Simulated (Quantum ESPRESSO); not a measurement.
# Ta: electrical resistivity against temperature

Ta in the cubic space group Im3̄m; a = 3.240 Å. Computed with LDA in Quantum ESPRESSO: phonons by linear response on 6 × 6 × 6 wavevectors and couplings interpolated to a 24 × 24 × 24 mesh.

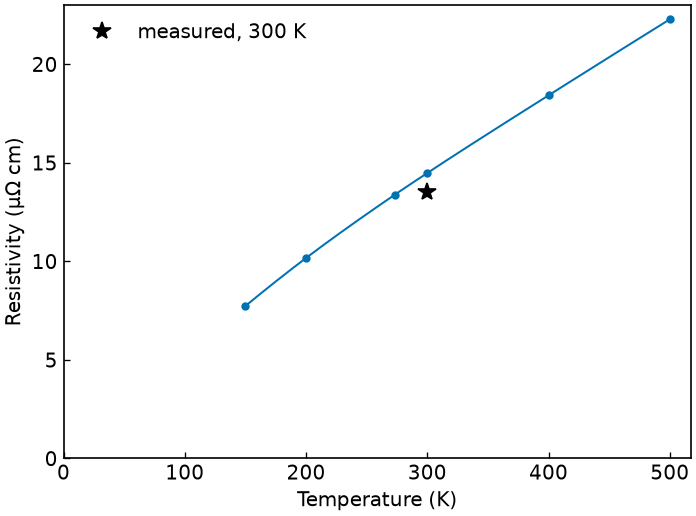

At 300 K scattering by phonons gives 14.5 μΩ cm. The measured resistivity of Ta is 13.5 μΩ cm, so the calculation is 7 % too high. Impurities, defects and surfaces, which add to the resistivity of a real sample, are left out.

Spin–orbit coupling is left out; with Ta in the crystal it can change these values noticeably.

Measured cost of this study's runs, whether or not they are used above (LDA, Ta, 1 atom, k-mesh 12×12×12, cutoff 789.1 eV), all on 16 MPI ranks of Arm Neoverse V2, shared host:

| program | run | q-mesh | fine q-mesh | dense mesh | wall time |
| --- | --- | --- | --- | --- | --- |
| Quantum ESPRESSO's pw.x | SCF | – | – | – | 1.2 s |
| Quantum ESPRESSO's ph.x | phonons by linear response | 6×6×6 | – | – | 5.9 min |
| Quantum ESPRESSO's epw.x | resistivity from the Boltzmann equation | 6×6×6 | 12×12×12 | 24×24×24 | 7.7 min |

Each time is that of one step. Some steps read the files of earlier runs, which need not all be listed here.

[This study's Quantum ESPRESSO runs used version 7.5.]
